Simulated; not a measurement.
**SnS (F-43m): converging a phonon calculation**

Wanted: convergence of the phonons of SnS (F-43m) against cost.

Calculated with an electronic-structure code; DFT PBEsol, scalar-relativistic, plane waves, PAW; PAW set soft_1.

### Step 1. The structure

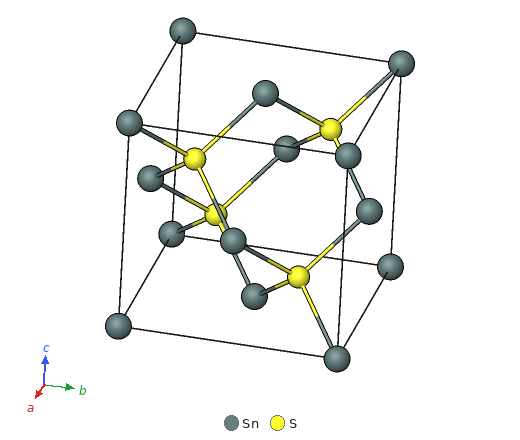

Start, viewed from a free direction; tin teal, sulfur yellow. This picture shows the conventional cell, with its axes. Bonds to atoms that aren't drawn are left out. Some periodic images of atoms are drawn too.

### Step 2. Tight relaxation

Phonons need a cell at rest on their own settings, so the relaxation is repeated with tight tolerances on forces and stress on the k mesh and occupations of the first response run.

input.yaml

```yaml
crystal:
  lattice:
    - [0.0, 3.2083604843, 3.2083604843]
    - [3.2083604843, 0.0, 3.2083604843]
    - [3.2083604843, 3.2083604843, 0.0]
  atoms:
    - { symbol: Sn, position: [0.0, 0.0, 0.0] }
    - { symbol: S, position: [0.75, 0.75, 0.75] }
kpoints:
  mp_grid: { grid: [12, 12, 12] }
hamiltonian:
  xc: pbesol
  pseudopotentials: { kind: paw, paw: { folder: soft_1 }, xc_functional: pbe }
scf:
  occupations: { method: methfessel_paxton, width: 0.2 }
output:
  forces: true
  stress: true
  eigenvalues: true
  write_density: true
  write_potential: true
  elf: true
  volumetric_format: npy
relax:
  adjacent_minimum: "off"
  f_tol: 0.001
  max_steps: 60
  cell: { stress_tol: 0.01 }
```

Run with:

```bash
$ dft run input.yaml --threads 4 --pin off --max-ram 10240MiB --backend cpu --events-out ev --progress --plain --runs-dir out
```

Numbers of over 12 decimals in the logs are rounded to 6 here.

The log of the run:

```text
Engine: dft, aarch64-unknown-linux-gnu
Pseudopotentials: kind: paw
Pseudopotential: Sn, paw, valence charge 14, recommended cutoff 420 eV (normal), soft_1/Sn.paw
Pseudopotential: S, paw, valence charge 6, recommended cutoff 420 eV (normal), soft_1/S.paw
Functional definition: PBEsol
  exchange = pbesol_x
  correlation = pbesol_c
Crystal: 2 atoms, lattice volume = 66.051 Å³
[...]
--- Relaxed structure (2 steps of the walk, 2 accepted, 1 SCFs on fresh bases) ---
  F+E_penalty+E_count = -6834.96426136 eV   max|allowed force component| = 1.110e-15 eV/Å   (the final SCF, on the basis selected at the relaxed cell)
  cell:  # Å, volume = 66.1092 Å³
    - [0, 3.209302, 3.209302]
    - [3.209302, 0, 3.209302]
    - [3.209302, 3.209302, 0]
  atoms:
    - { symbol: Sn, position: [0, 0, 0] }
    - { symbol: S, position: [0.750000, 0.750000, 0.750000] }
[key lines of the parts left out:]
SCF converged after 7 iterations
Free energy (F): -6834.964261 eV
Fermi energy:    5.331988 eV
P = ⅓ Tr σ = -0.0075 GPa (-0.075 kbar)
```

Wall time 6.5 s (4 threads of Arm Neoverse V1, shared host); peak memory 0.43 GiB; 25 s of CPU time.

Little changed from the start: no atom moved by 0.005 Å and no cell edge by 0.1 %.

This step gave:

| Item | Value |
| --- | --- |
| pressure | -0.007455 GPa |
| volume per atom | 33.05 Å³ |
| gap on the k-mesh | 0 eV |

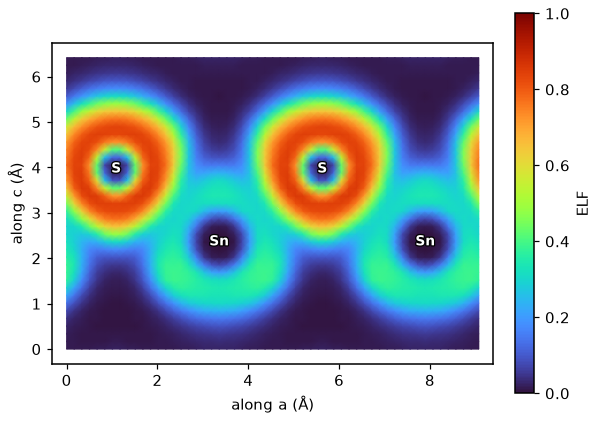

ELF in the ac plane of a cell with a along [110], b along [-110] and c along [001] of the cube at fractional y = 0.000, with atoms of Sn and S within 0.2 Å of it. It is the smooth field of the valence electrons, not physical close to the nuclei. The map starts off the cell's origin, so that atoms lie inside it.

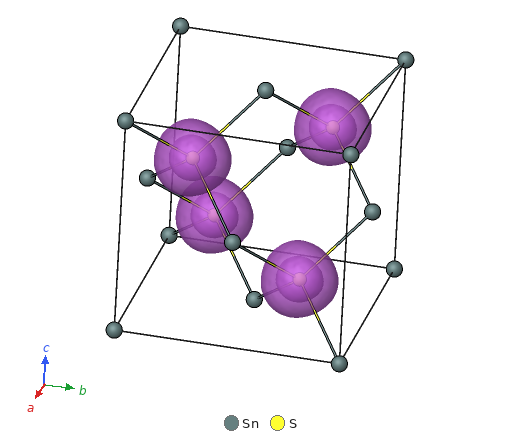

Surface of ELF = 0.78. Bonds to atoms that aren't drawn are left out.

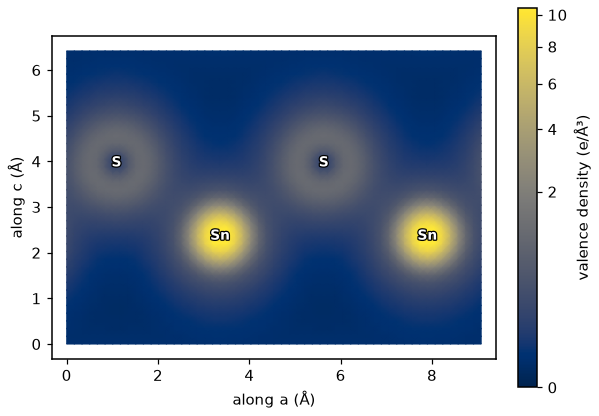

Valence density in the ac plane of a cell with a along [110], b along [-110] and c along [001] of the cube at fractional y = 0.000, with atoms of Sn and S within 0.2 Å of it. It is the smooth field of the valence electrons, not physical close to the nuclei. The map starts off the cell's origin, so that atoms lie inside it. The colour scale is stretched toward low values.

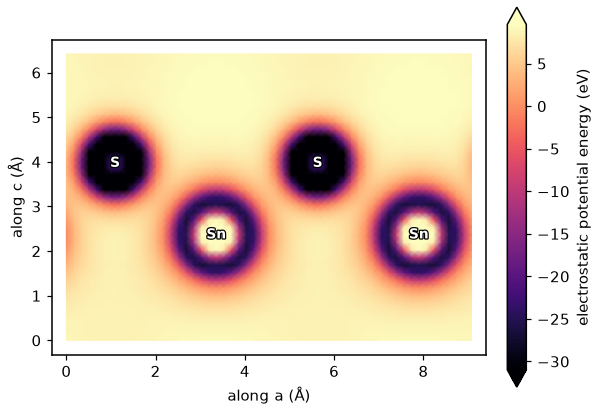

Electrostatic potential energy in the ac plane of a cell with a along [110], b along [-110] and c along [001] of the cube at fractional y = 0.000, with atoms of Sn and S within 0.2 Å of it. With pseudopotentials it is smooth inside the atoms' cores, unlike the true potential. The map starts off the cell's origin, so that atoms lie inside it.

The forces vanish by symmetry and the pressure is -0.007 GPa, within the tolerances set. The cell now holds 33.05 Å³/atom.

### Step 3. Phonons on a q mesh

Stability and thermal properties need the whole zone. Linear response on a 4×4×4 q mesh gives force constants as far as a supercell of that size would.

input.yaml, the sections that differ from step 2:

```yaml
crystal:
  lattice:
    - [0.0, 3.209302437, 3.209302437]
    - [3.209302437, 0.0, 3.209302437]
    - [3.209302437, 3.209302437, 0.0]
  atoms:
    - { symbol: Sn, position: [0.0, 0.0, 0.0] }
    - { symbol: S, position: [0.75, 0.75, 0.75] }
output:
  eigenvalues: true
phonons:
  method: dfpt
  qmesh: [4, 4, 4]
  temperatures: { t_max: 1000, t_step: 50 }
  qpath:
    path:
      - [[0.0, 0.0, 0.0], [-0.5, -0.5, 0.0], [-0.375, -0.375, 0.25]]
      - [[-0.375, 0.0, 0.375], [0.0, 0.0, 0.0], [0.0, 0.0, 0.5], [-0.5, -0.25, 0.25], [-0.5, -0.5, 0.0]]
    npoints: 10
# kpoints, hamiltonian, scf: as in step 2
# relax: removed
```

The log of the run:

```text
Warning: phonons: the dynamical matrix that this run interpolates holds no multipole term above the dipole-dipole one, and a site of this crystal is no centre of inversion, so its interpolated transverse optical and acoustic branches and sound speeds can stay off near Gamma, and the density of states and the thermodynamics with them. What a run solves at a wave vector of phonons.qpoints, Gamma apart, where the deck admits one, is free of this, and under fd what a larger phonons.supercell samples
[...]
Crystal: 2 atoms, lattice volume = 66.109 Å³
Basis set: ecut = 420 eV, 1291 PW (Γ), exchange–correlation on 64×64×64 points (8 copies of the dense FFT grid, shifted against one another)
Bands: 14, of which v1, the nominal top of the filled ones, is band 10 counted from 1 (9 counted from 0)
Symmetry: 24 space group operations
k-points: 72 of 1728 (time reversal used)
[...]
SCF iter   1: F=—  HF=-6835.078127 eV  |F-HF|=—  |Δ(HF+E_count)|=         —  Δρ=1.84e-2  dr2=4.55e-1  ethr=3.10e-3  ⟨swp⟩=6.3  Hψ=6509  notcnv=0
[...]
SCF iter   9: F=-6834.964261 eV  HF=-6834.964261 eV  |F-HF|=1.82e-12  |Δ(HF+E_count)|=  2.45e-10  S|Δr|=    0.00e0  Δρ=5.23e-8  dr2=1.39e-12  ethr=1.00e-12  ⟨swp⟩=6.1  Hψ=5733  notcnv=0
SCF 1 converged in 9 iterations: F = -6834.964261 eV  dr2 = 1.39e-12
[...]
SCF iter   4: F=-6834.964261 eV  HF=-6834.964261 eV  |F-HF|=5.46e-12  |Δ(HF+E_count)|=  9.09e-12  S|Δr|=    0.00e0  Δρ=5.26e-8  dr2=2.01e-12  ethr=1.00e-12  ⟨swp⟩=4.1  Hψ=3205  notcnv=0
SCF 2 converged in 4 iterations: F = -6834.964261 eV  dr2 = 2.01e-12
phonons: the bands overlap, so this run is a metal and interpolates without the dipole-dipole term. If the crystal is really an insulator or semiconductor, its LO-TO splitting is missing
NSCF: frozen V_eff on 72 k-points
WARN: eigensolver did not converge in 33 slots of this pass, the one above among them; of largest residual over every band (k=24): 1 band(s) unlocked (lowest unlocked band 13, counted from 0; max residual 1.52e-1 eV among the unlocked bands, 1.52e-1 eV over every band); of lowest unlocked band (k=2): band 13
[...]
DFPT response loops at q = (0, 0, 0) (fractional): preconditioner auto → Kerker (q_TF=auto, 2.235 Å⁻¹) (partly filled bands, converged f_vac=0.098); β = 1.00, the filter's whole step (`scf.mixing.beta` (0.50) is not read by the response loops under this deck's `scf.mixing.preconditioner`; to damp them name `kerker` or `kerker_dos`, under which they read `scf.mixing.beta`, and type it under 1.00, their step now; both keys bind the ground state too); Broyden in place of MSR1
[...]
SCF converged after 9 iterations
[...]
Free energy (F): -6834.964261 eV
[...]
Internal energy: -6834.965710 eV  (E = F + TS)
E sigma→0 (E₀):  -6834.964623 eV
Entropy (-TS):   0.001448 eV (0.724 meV/atom)
Fermi energy:    5.331987 eV
[...]
--- Band table (eV; the first three rows and the last of 72) ---
  k-point 0: bands = [... 6 lower, 0.3877, 2.7424, 2.7424, 2.7424, 7.0419, 7.0419, 7.0419, 10.6283]
  k-point 1: bands = [... 6 lower, 0.1561, 2.7010, 2.7010, 2.8865, 6.9866, 7.1164, 7.1164, 10.9468]
  k-point 2: bands = [... 6 lower, -0.3689, 2.5944, 2.5944, 3.1298, 6.9927, 7.3025, 7.3025, 11.6276]
  k-point 71: bands = [... 6 lower, -2.2092, 1.1841, 1.2639, 5.3672, 7.2954, 7.2981, 9.6106, 10.5697]
--- Phonons (Γ-DFPT): 2 representative perturbations + reference (Σ response iterations 6) ---
  ASR residual: 2.058e-5 → 0.000e0 eV/Å²; symmetrization residual: 1.729e-6 eV/Å²
  ASR residual per site (eV/Å²): 4.50e-6 2.06e-5
  Γ frequencies (cm⁻¹): 0.00 0.00 0.00 152.89 152.89 152.89
--- Phonons (arbitrary-q DFPT): 8 irreducible q on the 4×4×4 mesh ---
  q = [0.0000, 0.0000, 0.0000] (star 1, of the zone-centre solve; hermiticity 1.59e-6, symmetrization 1.37e-11): -0.00 -0.00 0.00 152.89 152.89 152.89
  q = [0.0000, 0.0000, 0.2500] (star 8, 2 solved perturbations on 936 of 1728 k-point pairs; hermiticity 7.63e-7, symmetrization 4.41e-12): -25.18 -25.18 52.71 142.69 142.69 189.00
[...]
q = [0.0000, 0.2500, 0.2500] (star 6, 4 solved perturbations in 1608 linear systems a pass and spin channel, the states on 510 of 1728 k-point pairs; hermiticity 2.13e-6, symmetrization 3.98e-13): -76.29 -76.29 75.99 104.18 104.18 198.70
[...]
sum rule: each row above includes the acoustic sum rule's correction from the zone centre's row sums; it moved no ω² by more than (0.42 cm⁻¹)²
  mesh force constants: q→R imaginary residual 2.84e-18; ASR residual 2.058e-5 → 0.000e0 eV/Å²; symmetrization residual 1.332e-15 eV/Å²
  interpolated dispersion: 62 rows × 6 modes
  density of states and harmonic sums: on the 20×20×20 q-mesh, interpolated from the force constants of a 4×4×4 supercell (no non-analytic term)
  largest difference from the sums on the solved wave vectors: F 4.62e-3 eV, S 6.08e-6 and C_V 1.46e-6 eV/K
  zero-point energy: 0.030683 eV/cell   skipped modes (ω ≤ 0): 512, of them read as no rigid motion or as one in doubt: 509 (1.998e0 modes/cell left out, lowest -120.43 cm⁻¹)   left out of the sums: 3.33e-1 of the cell's modes: C_V's classical limit lies that fraction below 3 k_B per atom; for a crystal, a wire or a layer, F and S can be off by more, and a phonons.interpolated_qmesh denser along its periods is the remedy for the sampling
```

It took 5.4 min on 4 threads; peak memory 3.4 GiB.

Numbers from this step:

```
sum-rule residual before enforcement                    : 2.06e-5 eV/Å²
lowest frequency on the path                            : -120.4 cm⁻¹
point group                                             : -43m
highest frequency on the path or at a solved wavevector : 199.6 cm⁻¹
highest optical mode at the zone centre (no LO-TO term) : 152.9 cm⁻¹
lowest optical zone-centre mode                         : 152.9 cm⁻¹
lowest mode on the q mesh (acoustic modes at Γ apart)   : -120.4 cm⁻¹
```

Frequencies (cm⁻¹) solved at each irreducible wavevector; negative means imaginary. Frequencies by wavevector, by row:

```csv
q in reciprocal lattice units,star,mode 1,mode 2,mode 3,mode 4,mode 5,mode 6
0 0 0,1,0,0,0,152.9,152.9,152.9
0 0 0.25,8,-25.2,-25.2,52.7,142.7,142.7,189
0 0 -0.5,4,-30.1,-30.1,102.3,133.1,133.1,175.9
0 0.25 0.25,6,-76.3,-76.3,76,104.2,104.2,198.7
0 0.25 -0.5,24,-81.7,-71.8,90,98.5,107.5,192.7
0 0.25 -0.25,12,-85.2,-32.1,83.5,106.5,130.3,176.9
0 -0.5 -0.5,3,-120.4,-120.4,77.1,77.1,102.4,186.3
0.25 -0.5 -0.25,6,-103.2,-91.9,78.7,89.4,114.8,190.6
```

Interpolated from a 4×4×4 q mesh. The phonon branches at the labelled points (cm⁻¹):

```csv
point,branch 1,branch 2,branch 3,branch 4,branch 5,branch 6
Γ,0,0,0,153,153,153
X,-120,-120,77,77,102,186
U,-109,-77,81,92,113,191
jump to K,-109,-77,81,92,113,191
Γ,0,0,0,153,153,153
L,-30,-30,102,133,133,176
W,-103,-92,79,89,115,191
X,-120,-120,77,77,102,186
```

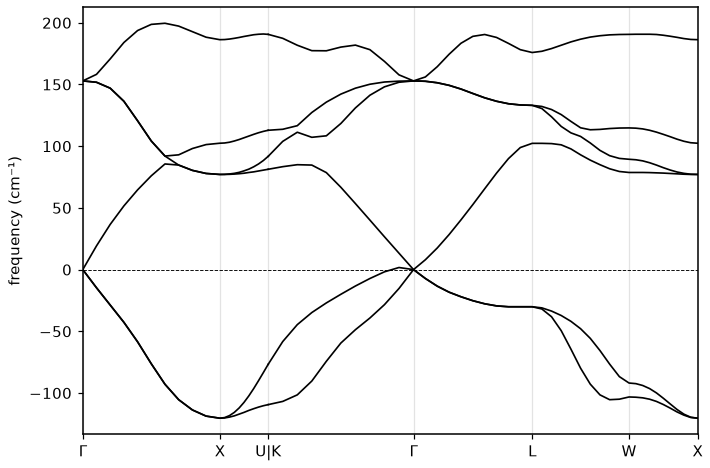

Phonon branches along the path.

Symmetry leaves 8 wavevectors to solve. The lowest mode among them, the acoustic zeros apart, lies at q = (0, -0.5, -0.5) and is imaginary, 120.4i cm⁻¹, so the energy falls along it.

### Step 4. Another q mesh, q mesh 2×2×2

The q mesh is changed to 2×2×2, to see how far the force constants must reach.

Changes to input.yaml since step 3:

```diff
@@ -19,3 +19,3 @@
   method: dfpt
-  qmesh: [4, 4, 4]
+  qmesh: [2, 2, 2]
   temperatures: { t_max: 1000, t_step: 50 }
```

The log of the run:

```text
[...]
Crystal: 2 atoms, lattice volume = 66.109 Å³
Basis set: ecut = 420 eV, 1291 PW (Γ), exchange–correlation on 64×64×64 points (8 copies of the dense FFT grid, shifted against one another)
Bands: 14, of which v1, the nominal top of the filled ones, is band 10 counted from 1 (9 counted from 0)
Symmetry: 24 space group operations
k-points: 72 of 1728 (time reversal used)
[...]
SCF iter   1: F=—  HF=-6835.078127 eV  |F-HF|=—  |Δ(HF+E_count)|=         —  Δρ=1.84e-2  dr2=4.55e-1  ethr=3.10e-3  ⟨swp⟩=6.3  Hψ=6509  notcnv=0
[...]
SCF iter   9: F=-6834.964261 eV  HF=-6834.964261 eV  |F-HF|=1.82e-12  |Δ(HF+E_count)|=  2.45e-10  S|Δr|=    0.00e0  Δρ=5.23e-8  dr2=1.39e-12  ethr=1.00e-12  ⟨swp⟩=6.1  Hψ=5733  notcnv=0
SCF 1 converged in 9 iterations: F = -6834.964261 eV  dr2 = 1.39e-12
[...]
SCF iter   4: F=-6834.964261 eV  HF=-6834.964261 eV  |F-HF|=5.46e-12  |Δ(HF+E_count)|=  9.09e-12  S|Δr|=    0.00e0  Δρ=5.26e-8  dr2=2.01e-12  ethr=1.00e-12  ⟨swp⟩=4.1  Hψ=3205  notcnv=0
SCF 2 converged in 4 iterations: F = -6834.964261 eV  dr2 = 2.01e-12
[...]
SCF converged after 9 iterations
[...]
Free energy (F): -6834.964261 eV
[...]
Internal energy: -6834.965710 eV  (E = F + TS)
E sigma→0 (E₀):  -6834.964623 eV
Entropy (-TS):   0.001448 eV (0.724 meV/atom)
Fermi energy:    5.331987 eV
[...]
--- Band table (eV; the first three rows and the last of 72) ---
  k-point 0: bands = [... 6 lower, 0.3877, 2.7424, 2.7424, 2.7424, 7.0419, 7.0419, 7.0419, 10.6283]
  k-point 1: bands = [... 6 lower, 0.1561, 2.7010, 2.7010, 2.8865, 6.9866, 7.1164, 7.1164, 10.9468]
  k-point 2: bands = [... 6 lower, -0.3689, 2.5944, 2.5944, 3.1298, 6.9927, 7.3025, 7.3025, 11.6276]
  k-point 71: bands = [... 6 lower, -2.2092, 1.1841, 1.2639, 5.3672, 7.2954, 7.2981, 9.6106, 10.5697]
[...]
ASR residual: 2.058e-5 → 0.000e0 eV/Å²; symmetrization residual: 1.729e-6 eV/Å²
  ASR residual per site (eV/Å²): 4.50e-6 2.06e-5
  Γ frequencies (cm⁻¹): 0.00 0.00 0.00 152.89 152.89 152.89
--- Phonons (arbitrary-q DFPT): 3 irreducible q on the 2×2×2 mesh ---
[...]
interpolated dispersion: 62 rows × 6 modes
[...]
```

Run time: 53 s. Hardware: 4 threads; peak memory 1.2 GiB; 3.4 min of CPU time.

This step gave:

| Item | Value |
| --- | --- |
| highest frequency on the path or at a solved wavevector | 186.3 cm⁻¹ |

Frequencies (cm⁻¹) solved at each irreducible wavevector; negative means imaginary. Frequencies by wavevector, by row:

```csv
q in reciprocal lattice units,star,mode 1,mode 2,mode 3,mode 4,mode 5,mode 6
0 0 0,1,0,0,0,152.9,152.9,152.9
0 0 -0.5,4,-30.1,-30.1,102.3,133.1,133.1,175.9
0 -0.5 -0.5,3,-120.4,-120.4,77.1,77.1,102.4,186.3
```

Interpolated from a 2×2×2 q mesh. The phonon branches at the labelled points (cm⁻¹):

```csv
point,branch 1,branch 2,branch 3,branch 4,branch 5,branch 6
Γ,0,0,0,153,153,153
X,-120,-120,77,77,102,186
U,-90,-59,83,89,106,163
jump to K,-90,-59,83,89,106,163
Γ,0,0,0,153,153,153
L,-30,-30,102,133,133,176
W,-111,61,94,101,116,127
X,-120,-120,77,77,102,186
```

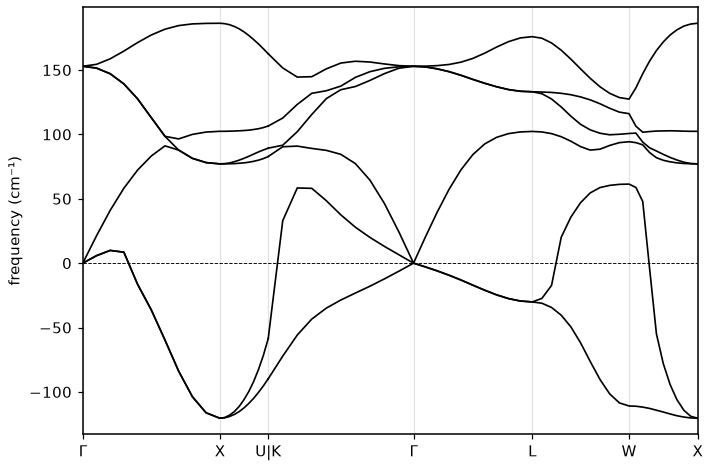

Phonon branches along the path.

The highest branch reaches 186 cm⁻¹ on this path, at X. A branch goes imaginary (drawn negative), down to -120 cm⁻¹ at X, so this structure is not a minimum of the harmonic energy.

### Step 5. Another q mesh, q mesh 3×3×3

The q mesh is changed to 3×3×3, to see how far the force constants must reach.

Changes to input.yaml since step 4:

```diff
@@ -19,3 +19,3 @@
   method: dfpt
-  qmesh: [2, 2, 2]
+  qmesh: [3, 3, 3]
   temperatures: { t_max: 1000, t_step: 50 }
```

The log of the run:

```text
[...]
Crystal: 2 atoms, lattice volume = 66.109 Å³
Basis set: ecut = 420 eV, 1291 PW (Γ), exchange–correlation on 64×64×64 points (8 copies of the dense FFT grid, shifted against one another)
Bands: 14, of which v1, the nominal top of the filled ones, is band 10 counted from 1 (9 counted from 0)
Symmetry: 24 space group operations
k-points: 72 of 1728 (time reversal used)
[...]
k-point 71: bands = [... 6 lower, -2.2092, 1.1841, 1.2639, 5.3672, 7.2954, 7.2981, 9.6106, 10.5697]
[...]
ASR residual: 2.058e-5 → 0.000e0 eV/Å²; symmetrization residual: 1.729e-6 eV/Å²
  ASR residual per site (eV/Å²): 4.50e-6 2.06e-5
  Γ frequencies (cm⁻¹): 0.00 0.00 0.00 152.89 152.89 152.89
--- Phonons (arbitrary-q DFPT): 4 irreducible q on the 3×3×3 mesh ---
[...]
interpolated dispersion: 62 rows × 6 modes
[...]
[key lines of the parts left out:]
SCF converged after 9 iterations
Free energy (F): -6834.964261 eV
Fermi energy:    5.331987 eV
```

Run time: 2.4 min. Hardware: 4 threads; peak memory 2 GiB; 9.3 min of CPU time.

[end of part 1 of 3]

[Logs are printed without paths, hosts, clocks, repeated set-up lines and the standing remarks that a program may print on its own settings, such as how far it seeks lower states.]

[Hosts, paths, dates, database ids (printed as entryN), source tags and the programs' standing remarks are cut or masked in the printed files.]
